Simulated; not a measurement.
# Si₂PH (singlet): PBE, r2SCAN, PBE0, B3LYP, CAM-B3LYP, wB97M-V over vertical spin and charge gaps and displaced geometries, cc-pVDZ, part 2 of 3

Gaussian basis; cc-pVDZ, all electrons in the functionals. The steps go on from the part before.

**14. PBE0, charge 1, doublet**

Input file in.yaml:

```yaml
crystal:
  periodic: [false, false, false]
  atoms:
    - {symbol: Si, position_ang: [0.000000, 0.068696, 2.125663]}
    - {symbol: P, position_ang: [0.000000, -0.166364, 0.000000]}
    - {symbol: Si, position_ang: [0.000000, 0.068696, -2.125663]}
    - {symbol: H, position_ang: [-0.000001, 1.283999, 0.000000]}
basis:
  gaussian: {orbitals: cc-pVDZ}
total_charge: 1
magnetization: {spin_polarized: true, initial_magnetization: 1}
hamiltonian: {xc: {name: PBE0}}
output: {forces: true, orbitals: {seedname: orbitals}}
```

On the command line:

```console
$ dft run in.yaml --threads 1 --pin off --events-out ev --progress --plain --max-ram 2393MiB
```

Standard output:

```text
Functional definition: PBE0
  name "PBE0"
  cite "Adamo & Barone, J. Chem. Phys. 110, 6158 (1999) doi:10.1063/1.478522"
  cite "Perdew, Burke & Ernzerhof, Phys. Rev. Lett. 77, 3865 (1996) doi:10.1103/PhysRevLett.77.3865"
  parent pbe
  parameter a = 0.25
  parameter kappa = 0.804
  parameter beta = 0.06672455060314922
  exchange = (1 - a)*pbe_x(kappa = kappa, mu = beta*pi^2/3) + a*exact_x
  correlation = pbe_c(beta = beta)
606 factors; integrals over basis functions are off by at most 1.4e-3 eV
mean field evaluation 1: about -25035.0458 eV, gradient 2.3e1 eV
mean field evaluation 2: about -25029.0646 eV, gradient 3.5e1 eV
mean field evaluation 4: about -25038.9993 eV, gradient 9.3e-1 eV
mean field evaluation 8: about -25039.0921 eV, gradient 5.3e-2 eV
mean field evaluation 16: about -25039.0922 eV, gradient 2.7e-4 eV
mean field evaluation 32: about -25039.0325 eV, gradient 3.8e-3 eV
mean field -25039.09216846 eV, -920.1696650848 hartree, gradient 7.6e-6 eV, S^2 0.761658; 7 other end points of the search recorded, 0 dependent functions left out
the calculation of the forces begins
reference -25039.09219267 eV, -920.1696659744 hartree; 22, 21 occupied and 37, 38 virtual orbitals, 606 factors
Total energy: -25039.09219267 eV, -920.1696659744 hartree
Atom 0 at     0.000000     0.068696     2.125663 Å, force    -0.000000     0.063375     0.903999 eV/Å
Atom 1 at     0.000000    -0.166364     0.000000 Å, force     0.000000    -0.341533    -0.000000 eV/Å
Atom 2 at     0.000000     0.068696    -2.125663 Å, force    -0.000000     0.063375    -0.903999 eV/Å
Atom 3 at    -0.000001     1.283999     0.000000 Å, force    -0.000000     0.214782    -0.000000 eV/Å
Dipole moment:    -0.000000     0.087494     0.000000 e Å
```

Run time: 11 s. Hardware: 1 thread of Arm Neoverse V1, shared host.

From the report: ⟨S²⟩ of the determinant 0.762 (pure doublet: 0.75).

From charge 0, singlet: +6.978 eV.

**15. PBE0, displaced geometry v1**

Input file in.yaml:

```yaml
crystal:
  periodic: [false, false, false]
  atoms:
    - {symbol: Si, position_ang: [-0.014087, 0.060839, 2.146986]}
    - {symbol: P, position_ang: [-0.014920, -0.190363, 0.010170]}
    - {symbol: Si, position_ang: [0.033044, 0.104007, -2.158107]}
    - {symbol: H, position_ang: [-0.069734, 1.256496, -0.002641]}
basis:
  gaussian: {orbitals: cc-pVDZ}
magnetization: {spin_polarized: true, initial_magnetization: 0}
hamiltonian: {xc: {name: PBE0}}
output: {orbitals: {seedname: orbitals}}
```

Launched as before.

Standard output (excerpt; [...] marks lines left out):

```text
Functional definition: PBE0
  name "PBE0"
  cite "Adamo & Barone, J. Chem. Phys. 110, 6158 (1999) doi:10.1063/1.478522"
  cite "Perdew, Burke & Ernzerhof, Phys. Rev. Lett. 77, 3865 (1996) doi:10.1103/PhysRevLett.77.3865"
  parent pbe
[...]
606 factors; integrals over basis functions are off by at most 1.4e-3 eV
[...]
mean field -25046.08355015 eV, -920.4265936227 hartree, gradient 9.6e-6 eV, S^2 1.043995; 8 other end points of the search recorded, 0 dependent functions left out
reference -25046.08357409 eV, -920.4265945028 hartree; 22, 22 occupied and 37, 37 virtual orbitals, 606 factors
Total energy: -25046.08357409 eV, -920.4265945028 hartree
```

It took 18 s on 1 thread of Arm Neoverse V1, shared host.

From the report: ⟨S²⟩ of the determinant 1.044 (pure singlet: 0.00). The determinant is far from a pure spin state, so its energy mixes those of several spin states (harmless only where they are near-degenerate, as at dissociation).

From charge 0, singlet: -0.013 eV.

Orbitals, density, ELF and potential are computed afterwards from the orbital file.

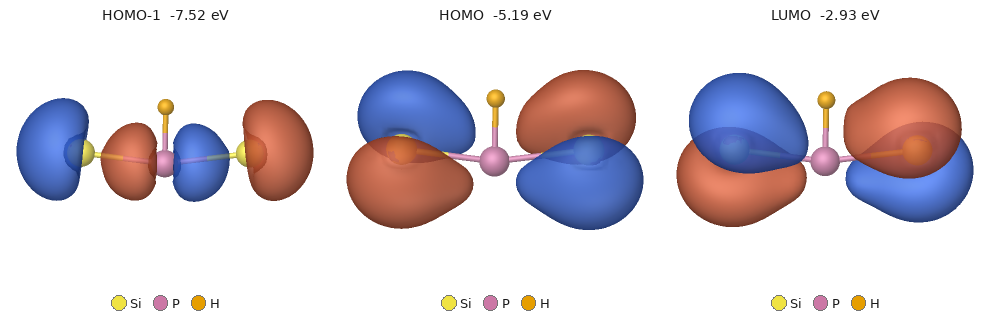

PBE0/cc-pVDZ orbitals (alpha spin) near the gap, drawn at the value that encloses 70 % of each; the two colours are the two signs.

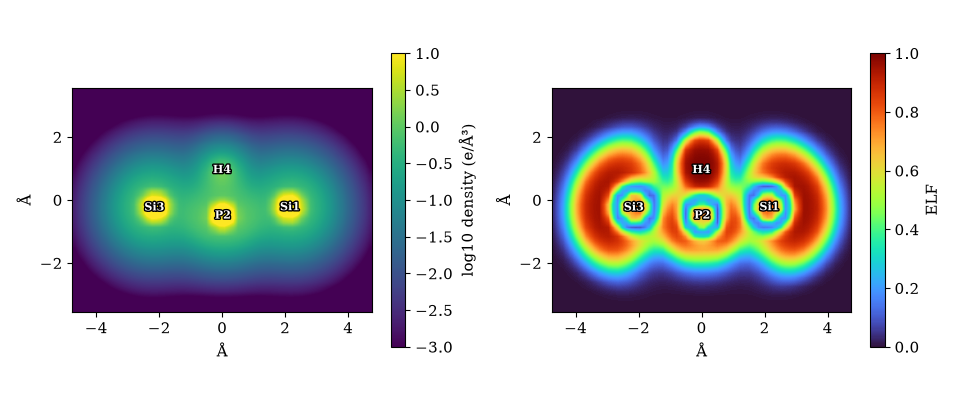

Density (left) and ELF (right) in a plane through or near 4 of the atoms.

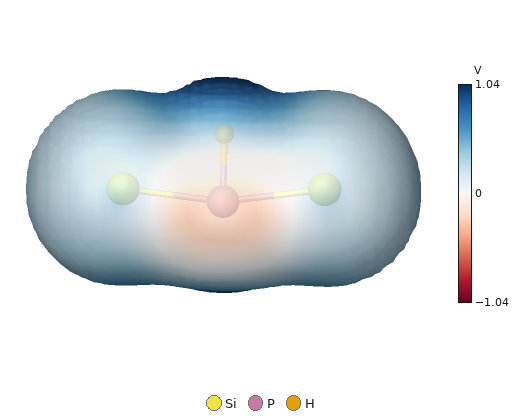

The potential that a unit positive charge feels on the 0.002 e/bohr³ surface, from -0.26 V near P2 to 1.04 V near H4.

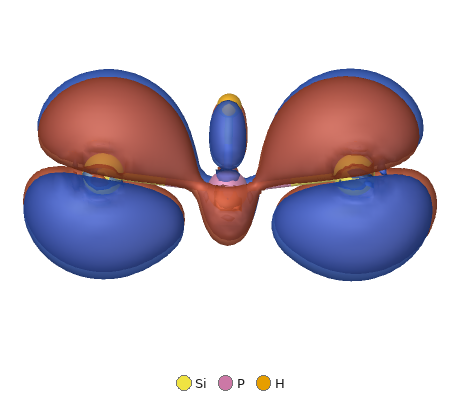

Spin density at ±0.01 e/Å³ (alpha excess blue, beta excess red).

**16. PBE0, displaced geometry v2**

Input file in.yaml:

```yaml
crystal:
  periodic: [false, false, false]
  atoms:
    - {symbol: Si, position_ang: [0.086108, 0.074323, 2.120255]}
    - {symbol: P, position_ang: [-0.078767, -0.152363, 0.006185]}
    - {symbol: Si, position_ang: [-0.002146, 0.050273, -2.127658]}
    - {symbol: H, position_ang: [0.080961, 1.210306, 0.016219]}
basis:
  gaussian: {orbitals: cc-pVDZ}
magnetization: {spin_polarized: true, initial_magnetization: 0}
hamiltonian: {xc: {name: PBE0}}
output: {orbitals: {seedname: orbitals}}
```

The command is unchanged.

Standard output (excerpt; [...] marks lines left out):

```text
Functional definition: PBE0
  name "PBE0"
  cite "Adamo & Barone, J. Chem. Phys. 110, 6158 (1999) doi:10.1063/1.478522"
  cite "Perdew, Burke & Ernzerhof, Phys. Rev. Lett. 77, 3865 (1996) doi:10.1103/PhysRevLett.77.3865"
  parent pbe
[...]
606 factors; integrals over basis functions are off by at most 1.3e-3 eV
[...]
mean field -25045.99201500 eV, -920.4232297680 hartree, gradient 7.1e-6 eV, S^2 1.041405; 10 other end points of the search recorded, 0 dependent functions left out
reference -25045.99203903 eV, -920.4232306513 hartree; 22, 22 occupied and 37, 37 virtual orbitals, 606 factors
Total energy: -25045.99203903 eV, -920.4232306513 hartree
```

It took 19 s on 1 thread of Arm Neoverse V1, shared host.

From the report: ⟨S²⟩ of the determinant 1.041 (pure singlet: 0.00). The determinant is far from a pure spin state, so its energy mixes those of several spin states (harmless only where they are near-degenerate, as at dissociation).

From charge 0, singlet: +0.078 eV.

**17. B3LYP, charge 0, singlet**

Input file in.yaml:

```yaml
crystal:
  periodic: [false, false, false]
  atoms:
    - {symbol: Si, position_ang: [0.000000, 0.068696, 2.125663]}
    - {symbol: P, position_ang: [0.000000, -0.166364, 0.000000]}
    - {symbol: Si, position_ang: [0.000000, 0.068696, -2.125663]}
    - {symbol: H, position_ang: [-0.000001, 1.283999, 0.000000]}
basis:
  gaussian: {orbitals: cc-pVDZ}
magnetization: {spin_polarized: true, initial_magnetization: 0}
hamiltonian: {xc: {name: B3LYP}}
```

The command is unchanged.

Standard output (excerpt; [...] marks lines left out):

```text
Functional definition: B3LYP
  name "B3LYP"
  cite "Stephens, Devlin, Chabalowski & Frisch, J. Phys. Chem. 98, 11623 (1994) doi:10.1021/j100096a001"
  cite "Becke, Phys. Rev. A 38, 3098 (1988) doi:10.1103/PhysRevA.38.3098"
  cite "Lee, Yang & Parr, Phys. Rev. B 37, 785 (1988) doi:10.1103/PhysRevB.37.785"
  cite "Vosko, Wilk & Nusair, Can. J. Phys. 58, 1200 (1980) doi:10.1139/p80-159"
[...]
606 factors; integrals over basis functions are off by at most 1.4e-3 eV
[...]
mean field -25057.61161512 eV, -920.8502421964 hartree, gradient 7.0e-6 eV, S^2 1.022090; 17 other end points of the search recorded, 0 dependent functions left out
reference -25057.61183242 eV, -920.8502501823 hartree; 22, 22 occupied and 37, 37 virtual orbitals, 606 factors
Total energy: -25057.61183242 eV, -920.8502501823 hartree
```

It took 29 s on 1 thread of Arm Neoverse V1, shared host.

From the report: ⟨S²⟩ of the determinant 1.022 (pure singlet: 0.00). The determinant is far from a pure spin state, so its energy mixes those of several spin states (harmless only where they are near-degenerate, as at dissociation).

**18. B3LYP, charge 0, triplet**

in.yaml: that of step 17 with these lines changed.

```diff
@@ -9,3 +9,3 @@
   gaussian: {orbitals: cc-pVDZ}
-magnetization: {spin_polarized: true, initial_magnetization: 0}
+magnetization: {spin_polarized: true, initial_magnetization: 2}
 hamiltonian: {xc: {name: B3LYP}}
```

Launched as before.

Standard output (excerpt; [...] marks lines left out):

```text
Functional definition: B3LYP
  name "B3LYP"
  cite "Stephens, Devlin, Chabalowski & Frisch, J. Phys. Chem. 98, 11623 (1994) doi:10.1021/j100096a001"
  cite "Becke, Phys. Rev. A 38, 3098 (1988) doi:10.1103/PhysRevA.38.3098"
  cite "Lee, Yang & Parr, Phys. Rev. B 37, 785 (1988) doi:10.1103/PhysRevB.37.785"
  cite "Vosko, Wilk & Nusair, Can. J. Phys. 58, 1200 (1980) doi:10.1139/p80-159"
[...]
606 factors; integrals over basis functions are off by at most 1.4e-3 eV
[...]
mean field -25057.75016134 eV, -920.8553336762 hartree, gradient 2.9e-5 eV, S^2 2.037716; 2 other end points of the search recorded, 0 dependent functions left out
reference -25057.75037974 eV, -920.8553417021 hartree; 23, 21 occupied and 36, 38 virtual orbitals, 606 factors
Total energy: -25057.75037974 eV, -920.8553417021 hartree
```

Wall time 3.7 s (1 thread of Arm Neoverse V1, shared host).

From the report: ⟨S²⟩ of the determinant 2.038 (pure triplet: 2.00).

From charge 0, singlet: -0.139 eV.

**19. B3LYP, charge 1, doublet**

in.yaml: that of step 18 with these lines changed.

```diff
@@ -9,3 +9,4 @@
   gaussian: {orbitals: cc-pVDZ}
-magnetization: {spin_polarized: true, initial_magnetization: 2}
+total_charge: 1
+magnetization: {spin_polarized: true, initial_magnetization: 1}
 hamiltonian: {xc: {name: B3LYP}}
```

The command is unchanged.

Standard output (excerpt; [...] marks lines left out):

```text
Functional definition: B3LYP
  name "B3LYP"
  cite "Stephens, Devlin, Chabalowski & Frisch, J. Phys. Chem. 98, 11623 (1994) doi:10.1021/j100096a001"
  cite "Becke, Phys. Rev. A 38, 3098 (1988) doi:10.1103/PhysRevA.38.3098"
  cite "Lee, Yang & Parr, Phys. Rev. B 37, 785 (1988) doi:10.1103/PhysRevB.37.785"
  cite "Vosko, Wilk & Nusair, Can. J. Phys. 58, 1200 (1980) doi:10.1139/p80-159"
[...]
606 factors; integrals over basis functions are off by at most 1.4e-3 eV
[...]
mean field -25050.74580809 eV, -920.5979284418 hartree, gradient 1.6e-6 eV, S^2 0.757791; 6 other end points of the search recorded, 0 dependent functions left out
reference -25050.74602574 eV, -920.5979364404 hartree; 22, 21 occupied and 37, 38 virtual orbitals, 606 factors
Total energy: -25050.74602574 eV, -920.5979364404 hartree
```

Run time: 9 s. Hardware: 1 thread of Arm Neoverse V1, shared host.

From the report: ⟨S²⟩ of the determinant 0.758 (pure doublet: 0.75).

From charge 0, singlet: +6.866 eV.

**20. B3LYP, displaced geometry v1**

Input file in.yaml:

```yaml
crystal:
  periodic: [false, false, false]
  atoms:
    - {symbol: Si, position_ang: [-0.014087, 0.060839, 2.146986]}
    - {symbol: P, position_ang: [-0.014920, -0.190363, 0.010170]}
    - {symbol: Si, position_ang: [0.033044, 0.104007, -2.158107]}
    - {symbol: H, position_ang: [-0.069734, 1.256496, -0.002641]}
basis:
  gaussian: {orbitals: cc-pVDZ}
magnetization: {spin_polarized: true, initial_magnetization: 0}
hamiltonian: {xc: {name: B3LYP}}
```

Launched as before.

Standard output (excerpt; [...] marks lines left out):

```text
Functional definition: B3LYP
  name "B3LYP"
  cite "Stephens, Devlin, Chabalowski & Frisch, J. Phys. Chem. 98, 11623 (1994) doi:10.1021/j100096a001"
  cite "Becke, Phys. Rev. A 38, 3098 (1988) doi:10.1103/PhysRevA.38.3098"
  cite "Lee, Yang & Parr, Phys. Rev. B 37, 785 (1988) doi:10.1103/PhysRevB.37.785"
  cite "Vosko, Wilk & Nusair, Can. J. Phys. 58, 1200 (1980) doi:10.1139/p80-159"
[...]
606 factors; integrals over basis functions are off by at most 1.4e-3 eV
[...]
mean field -25057.64068594 eV, -920.8513105293 hartree, gradient 3.0e-6 eV, S^2 1.026047; 10 other end points of the search recorded, 0 dependent functions left out
reference -25057.64090321 eV, -920.8513185140 hartree; 22, 22 occupied and 37, 37 virtual orbitals, 606 factors
Total energy: -25057.64090321 eV, -920.8513185140 hartree
```

It took 20 s on 1 thread of Arm Neoverse V1, shared host.

From the report: ⟨S²⟩ of the determinant 1.026 (pure singlet: 0.00). The determinant is far from a pure spin state, so its energy mixes those of several spin states (harmless only where they are near-degenerate, as at dissociation).

From charge 0, singlet: -0.029 eV.

**21. B3LYP, displaced geometry v2**

Input file in.yaml:

```yaml
crystal:
  periodic: [false, false, false]
  atoms:
    - {symbol: Si, position_ang: [0.086108, 0.074323, 2.120255]}
    - {symbol: P, position_ang: [-0.078767, -0.152363, 0.006185]}
    - {symbol: Si, position_ang: [-0.002146, 0.050273, -2.127658]}
    - {symbol: H, position_ang: [0.080961, 1.210306, 0.016219]}
basis:
  gaussian: {orbitals: cc-pVDZ}
magnetization: {spin_polarized: true, initial_magnetization: 0}
hamiltonian: {xc: {name: B3LYP}}
```

Launched as before.

Standard output (excerpt; [...] marks lines left out):

```text
Functional definition: B3LYP
  name "B3LYP"
  cite "Stephens, Devlin, Chabalowski & Frisch, J. Phys. Chem. 98, 11623 (1994) doi:10.1021/j100096a001"
  cite "Becke, Phys. Rev. A 38, 3098 (1988) doi:10.1103/PhysRevA.38.3098"
  cite "Lee, Yang & Parr, Phys. Rev. B 37, 785 (1988) doi:10.1103/PhysRevB.37.785"
  cite "Vosko, Wilk & Nusair, Can. J. Phys. 58, 1200 (1980) doi:10.1139/p80-159"
[...]
606 factors; integrals over basis functions are off by at most 1.3e-3 eV
[...]
mean field -25057.53714049 eV, -920.8475053042 hartree, gradient 4.8e-6 eV, S^2 1.023383; 10 other end points of the search recorded, 0 dependent functions left out
reference -25057.53735796 eV, -920.8475132962 hartree; 22, 22 occupied and 37, 37 virtual orbitals, 606 factors
Total energy: -25057.53735796 eV, -920.8475132962 hartree
```

Run time: 20 s. Hardware: 1 thread of Arm Neoverse V1, shared host.

From the report: ⟨S²⟩ of the determinant 1.023 (pure singlet: 0.00). The determinant is far from a pure spin state, so its energy mixes those of several spin states (harmless only where they are near-degenerate, as at dissociation).

From charge 0, singlet: +0.074 eV.

**22. CAM-B3LYP, charge 0, singlet**

Input file in.yaml:

```yaml
crystal:
  periodic: [false, false, false]
  atoms:
    - {symbol: Si, position_ang: [0.000000, 0.068696, 2.125663]}
    - {symbol: P, position_ang: [0.000000, -0.166364, 0.000000]}
    - {symbol: Si, position_ang: [0.000000, 0.068696, -2.125663]}
    - {symbol: H, position_ang: [-0.000001, 1.283999, 0.000000]}
basis:
  gaussian: {orbitals: cc-pVDZ}
magnetization: {spin_polarized: true, initial_magnetization: 0}
hamiltonian: {xc: {name: CAM-B3LYP}}
```

Launched as before.

Standard output (excerpt; [...] marks lines left out):

```text
Functional definition: CAM-B3LYP
  name "CAM-B3LYP"
  cite "Yanai, Tew & Handy, Chem. Phys. Lett. 393, 51 (2004) doi:10.1016/j.cplett.2004.06.011"
  cite "Iikura, Tsuneda, Yanai & Hirao, J. Chem. Phys. 115, 3540 (2001) doi:10.1063/1.1383587"
  cite "Becke, Phys. Rev. A 38, 3098 (1988) doi:10.1103/PhysRevA.38.3098"
  cite "Lee, Yang & Parr, Phys. Rev. B 37, 785 (1988) doi:10.1103/PhysRevB.37.785"
[...]
606 factors; integrals over basis functions are off by at most 1.4e-3 eV
215 factors; integrals over basis functions are off by at most 2.0e-5 eV
[...]
mean field -25055.94870541 eV, -920.7891313919 hartree, gradient 4.5e-6 eV, S^2 1.046985; 11 other end points of the search recorded, 0 dependent functions left out
reference -25055.94881013 eV, -920.7891352400 hartree; 22, 22 occupied and 37, 37 virtual orbitals, 606 factors
Total energy: -25055.94881013 eV, -920.7891352400 hartree
```

Run time: 23 s. Hardware: 1 thread of Arm Neoverse V1, shared host.

From the report: ⟨S²⟩ of the determinant 1.047 (pure singlet: 0.00). The determinant is far from a pure spin state, so its energy mixes those of several spin states (harmless only where they are near-degenerate, as at dissociation).

**23. CAM-B3LYP, charge 0, triplet**

in.yaml: that of step 22 with these lines changed.

```diff
@@ -9,3 +9,3 @@
   gaussian: {orbitals: cc-pVDZ}
-magnetization: {spin_polarized: true, initial_magnetization: 0}
+magnetization: {spin_polarized: true, initial_magnetization: 2}
 hamiltonian: {xc: {name: CAM-B3LYP}}
```

Same command.

Standard output (excerpt; [...] marks lines left out):

```text
Functional definition: CAM-B3LYP
  name "CAM-B3LYP"
  cite "Yanai, Tew & Handy, Chem. Phys. Lett. 393, 51 (2004) doi:10.1016/j.cplett.2004.06.011"
  cite "Iikura, Tsuneda, Yanai & Hirao, J. Chem. Phys. 115, 3540 (2001) doi:10.1063/1.1383587"
  cite "Becke, Phys. Rev. A 38, 3098 (1988) doi:10.1103/PhysRevA.38.3098"
  cite "Lee, Yang & Parr, Phys. Rev. B 37, 785 (1988) doi:10.1103/PhysRevB.37.785"
[...]
606 factors; integrals over basis functions are off by at most 1.4e-3 eV
215 factors; integrals over basis functions are off by at most 2.0e-5 eV
[...]
mean field -25056.08013677 eV, -920.7939614053 hartree, gradient 2.0e-6 eV, S^2 2.077859; 2 other end points of the search recorded, 0 dependent functions left out
reference -25056.08024210 eV, -920.7939652760 hartree; 23, 21 occupied and 36, 38 virtual orbitals, 606 factors
Total energy: -25056.08024210 eV, -920.7939652760 hartree
```

Wall time 6.5 s (1 thread of Arm Neoverse V1, shared host).

From the report: ⟨S²⟩ of the determinant 2.078 (pure triplet: 2.00).

From charge 0, singlet: -0.131 eV.

**24. CAM-B3LYP, charge 1, doublet**

in.yaml: that of step 23 with these lines changed.

```diff
@@ -9,3 +9,4 @@
   gaussian: {orbitals: cc-pVDZ}
-magnetization: {spin_polarized: true, initial_magnetization: 2}
+total_charge: 1
+magnetization: {spin_polarized: true, initial_magnetization: 1}
 hamiltonian: {xc: {name: CAM-B3LYP}}
```

Same command.

Standard output (excerpt; [...] marks lines left out):

```text
Functional definition: CAM-B3LYP
  name "CAM-B3LYP"
  cite "Yanai, Tew & Handy, Chem. Phys. Lett. 393, 51 (2004) doi:10.1016/j.cplett.2004.06.011"
  cite "Iikura, Tsuneda, Yanai & Hirao, J. Chem. Phys. 115, 3540 (2001) doi:10.1063/1.1383587"
  cite "Becke, Phys. Rev. A 38, 3098 (1988) doi:10.1103/PhysRevA.38.3098"
  cite "Lee, Yang & Parr, Phys. Rev. B 37, 785 (1988) doi:10.1103/PhysRevB.37.785"
[...]
606 factors; integrals over basis functions are off by at most 1.4e-3 eV
215 factors; integrals over basis functions are off by at most 2.0e-5 eV
[...]
mean field -25049.20971185 eV, -920.5414779464 hartree, gradient 1.9e-6 eV, S^2 0.814848; 5 other end points of the search recorded, 0 dependent functions left out
reference -25049.20981670 eV, -920.5414817993 hartree; 22, 21 occupied and 37, 38 virtual orbitals, 606 factors
Total energy: -25049.20981670 eV, -920.5414817993 hartree
```

Run time: 12 s. Hardware: 1 thread of Arm Neoverse V1, shared host.

From the report: ⟨S²⟩ of the determinant 0.815 (pure doublet: 0.75).

From charge 0, singlet: +6.739 eV.

**25. wB97M-V, charge 0, singlet**

in.yaml: that of step 24 with these lines changed.

```diff
@@ -9,4 +9,4 @@
   gaussian: {orbitals: cc-pVDZ}
-total_charge: 1
-magnetization: {spin_polarized: true, initial_magnetization: 1}
-hamiltonian: {xc: {name: CAM-B3LYP}}
+magnetization: {spin_polarized: true, initial_magnetization: 0}
+hamiltonian: {xc: {name: wB97M-V}}
+output: {orbitals: {seedname: orbitals}}
```

Launched as before.

Standard output (excerpt; [...] marks lines left out):

```text
Functional definition: wB97M-V
  name "wB97M-V"
  cite "Mardirossian & Head-Gordon, J. Chem. Phys. 144, 214110 (2016) doi:10.1063/1.4952647"
  cite "Becke, J. Chem. Phys. 107, 8554 (1997) doi:10.1063/1.475007"
  cite "Vydrov & Van Voorhis, J. Chem. Phys. 133, 244103 (2010) doi:10.1063/1.3521275"
  # Of w^i u^j: cxij and so on, Table III.
[...]
  gx(w, u) = 1 - cx + cx01*u + cx10*w
[...]
606 factors; integrals over basis functions are off by at most 1.4e-3 eV
197 factors; integrals over basis functions are off by at most 1.5e-5 eV
[...]
mean field -25054.18635533 eV, -920.7243662209 hartree, gradient 9.3e-6 eV, S^2 0.991141; 12 other end points of the search recorded, 0 dependent functions left out
reference -25054.18638990 eV, -920.7243674914 hartree; 22, 22 occupied and 37, 37 virtual orbitals, 606 factors
Total energy: -25054.18638990 eV, -920.7243674914 hartree
```

Run time: 1.9 min. Hardware: 1 thread of Arm Neoverse V1, shared host; peak memory 0.28 GiB.

From the report: ⟨S²⟩ of the determinant 0.991 (pure singlet: 0.00). The determinant is far from a pure spin state, so its energy mixes those of several spin states (harmless only where they are near-degenerate, as at dissociation).

[end of part 2 of 3]
